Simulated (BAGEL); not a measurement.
# C2H3F (SMILES C=CF) at HF/3-21G (density fitting with qzvpp-jkfit)

What is the vertical singlet–triplet gap of C2H3F at HF/3-21G (density fitting with qzvpp-jkfit)? 

Program for the calculation: BAGEL 1.2.2.

**What was measured.**

From NIST CCCBDB, for the gas: dipole moment 1.43 D.

How close the calculation comes is told below.

## Step 1: The structure to begin with

The species is C2H3F (6 atoms), meant as a singlet with charge 0. SMILES: `C=CF`. The shape is that of a PBE0-D4/def2-TZVP optimisation.

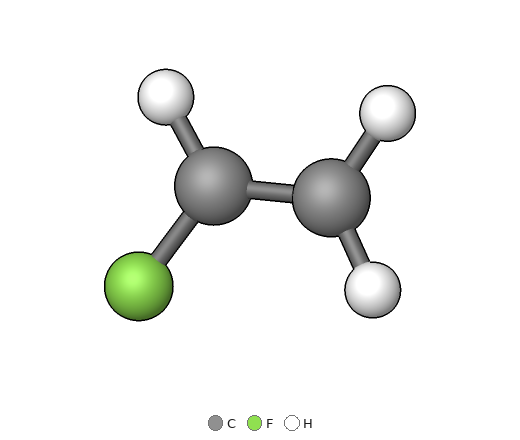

Viewed from a chosen angle; carbon grey, fluorine green, hydrogen white.

## Step 2: The energy at HF/3-21G (density fitting with qzvpp-jkfit)

File job.json:

```json
{ "bagel": [

{
  "title": "molecule",
  "basis": "3-21g",
  "df_basis": "qzvpp-jkfit",
  "angstrom": true,
  "geometry": [
    { "atom": "C", "xyz": [      -0.536200,       0.076400,      -0.442800 ] },
    { "atom": "C", "xyz": [       0.490000,      -0.016300,       0.376600 ] },
    { "atom": "F", "xyz": [       0.966200,      -1.192400,       0.795500 ] },
    { "atom": "H", "xyz": [      -1.043900,      -0.803300,      -0.816600 ] },
    { "atom": "H", "xyz": [      -0.880200,       1.054100,      -0.749700 ] },
    { "atom": "H", "xyz": [       1.046100,       0.817400,       0.790700 ] }
  ]
},

{
  "title": "hf"
},

{
  "title": "print",
  "file": "orbitals.molden",
  "orbitals": true
}

]}
```

Command:

```
$ BAGEL_NUM_THREADS=1 BAGEL job.json > job.out
```

What it wrote:

```text
* using 1 threads per process

  ===============================================================
  ===============================================================

  *** Geometry ***

  { "atom" : "C", "xyz" : [     -1.013271,      0.144375,     -0.836771 ] },
  { "atom" : "C", "xyz" : [      0.925966,     -0.030803,      0.711671 ] },
  { "atom" : "F", "xyz" : [      1.825853,     -2.253309,      1.503277 ] },
  { "atom" : "H", "xyz" : [     -1.972685,     -1.518017,     -1.543150 ] },
  { "atom" : "H", "xyz" : [     -1.663337,      1.991960,     -1.416728 ] },
  { "atom" : "H", "xyz" : [      1.976842,      1.544662,      1.494206 ] },

  Number of auxiliary basis functions:      281

  Since a DF basis is specified, we compute 2- and 3-index integrals:
    o Being stored without compression. Storage requirement is 0.002 GB

  Number of basis functions:       33
  Number of electrons      :       24

    * METHOD: MOLECULE                             0.04

  *** RHF ***

  === Nuclear Repulsion ===
    67.7932978193

      * DIIS with orbital gradients will be used.

  === RHF iteration (3-21g) ===
      0       -175.84370458          0.02898919           0.00
      1       -175.90372899          0.01452091           0.00
      2       -175.91837831          0.00238436           0.00
      3       -175.91912608          0.00045641           0.00
      4       -175.91916709          0.00018692           0.01
      5       -175.91917448          0.00004747           0.00
      6       -175.91917493          0.00002591           0.00
      7       -175.91917503          0.00000504           0.00
      8       -175.91917503          0.00000139           0.00
      9       -175.91917503          0.00000076           0.00
     10       -175.91917503          0.00000018           0.00
     11       -175.91917503          0.00000005           0.00
     12       -175.91917503          0.00000002           0.00
     13       -175.91917503          0.00000001           0.00
    * SCF iteration converged.

    * Permanent dipole moment:
           (    0.205536,    -0.632123,     0.184956) a.u.

    * METHOD: HF                                   0.10

    * METHOD: PRINT                                0.00

  ===============================================================
```

It took 0.3 s on 1 thread of Arm Neoverse V2, shared host.

## Step 3: The triplet at the same level

File hf.json:

```json
{ "bagel": [

{
  "title": "molecule",
  "basis": "3-21g",
  "df_basis": "qzvpp-jkfit",
  "angstrom": true,
  "geometry": [
    { "atom": "C", "xyz": [   -0.536200,    0.076400,   -0.442800 ] },
    { "atom": "C", "xyz": [    0.490000,   -0.016300,    0.376600 ] },
    { "atom": "F", "xyz": [    0.966200,   -1.192400,    0.795500 ] },
    { "atom": "H", "xyz": [   -1.043900,   -0.803300,   -0.816600 ] },
    { "atom": "H", "xyz": [   -0.880200,    1.054100,   -0.749700 ] },
    { "atom": "H", "xyz": [    1.046100,    0.817400,    0.790700 ] }
  ]
},
{ "title": "uhf", "nopen": 2 },
{ "title": "print", "file": "orbitals.molden", "orbitals": true }

]}
```

Command:

```
$ BAGEL_NUM_THREADS=1 BAGEL hf.json > hf.out
```

What it wrote:

```text
* using 1 threads per process

  ===============================================================
  ===============================================================

  *** Geometry ***

  { "atom" : "C", "xyz" : [     -1.013271,      0.144375,     -0.836771 ] },
  { "atom" : "C", "xyz" : [      0.925966,     -0.030803,      0.711671 ] },
  { "atom" : "F", "xyz" : [      1.825853,     -2.253309,      1.503277 ] },
  { "atom" : "H", "xyz" : [     -1.972685,     -1.518017,     -1.543150 ] },
  { "atom" : "H", "xyz" : [     -1.663337,      1.991960,     -1.416728 ] },
  { "atom" : "H", "xyz" : [      1.976842,      1.544662,      1.494206 ] },

  Number of auxiliary basis functions:      281

  Since a DF basis is specified, we compute 2- and 3-index integrals:
    o Being stored without compression. Storage requirement is 0.002 GB

  Number of basis functions:       33
  Number of electrons      :       24

    * METHOD: MOLECULE                             0.04

  *** Open-shell HF ***

  === Nuclear Repulsion ===
    67.7932978193

      * DIIS with orbital gradients will be used.

  === UHF iteration (3-21g) ===
      0       -175.71246964          0.05070569           0.01
      1       -175.76649860          0.02521454           0.01
      2       -175.77610597          0.01427180           0.01
      3       -175.77997729          0.00150895           0.01
      4       -175.78039732          0.00047750           0.01
      5       -175.78048017          0.00024363           0.01
      6       -175.78051840          0.00003062           0.01
      7       -175.78051978          0.00001045           0.01
      8       -175.78052013          0.00000207           0.01
      9       -175.78052017          0.00000079           0.01
     10       -175.78052017          0.00000036           0.01
     11       -175.78052018          0.00000020           0.01
     12       -175.78052018          0.00000009           0.01
     13       -175.78052018          0.00000003           0.01
     14       -175.78052018          0.00000001           0.01
     15       -175.78052018          0.00000001           0.01
    * SCF iteration converged.

    * S^2 (UHF) is 2.0198

    * Permanent dipole moment:
           (    0.326704,    -0.602738,     0.280304) a.u.

    * METHOD: UHF                                  0.18

    * METHOD: PRINT                                0.00

  ===============================================================
```

It took 0.38 s on 1 thread of Arm Neoverse V2, shared host.

## Step 4: Results

At HF/3-21G (density fitting with qzvpp-jkfit):

| quantity | value |
| --- | --- |
| singlet: total energy | -175.91918 Eh |
| singlet: dipole moment | 1.75 D |
| singlet: HOMO energy | -10.40 eV |
| singlet: LUMO energy | 5.00 eV |
| singlet: HOMO–LUMO gap | 15.40 eV |
| triplet: total energy | -175.78052 Eh |
| triplet: dipole moment | 1.88 D |
| triplet: ⟨S²⟩ | 2.020 |
| vertical energy of the triplet above the singlet | 3.773 eV |

**Reading.** At this shape the triplet lies 3.77 eV (87 kcal/mol) above the singlet. At HF/3-21G: The measured dipole moment is 1.43 D (NIST CCCBDB); the computed value is 0.32 D (23 %) too high.
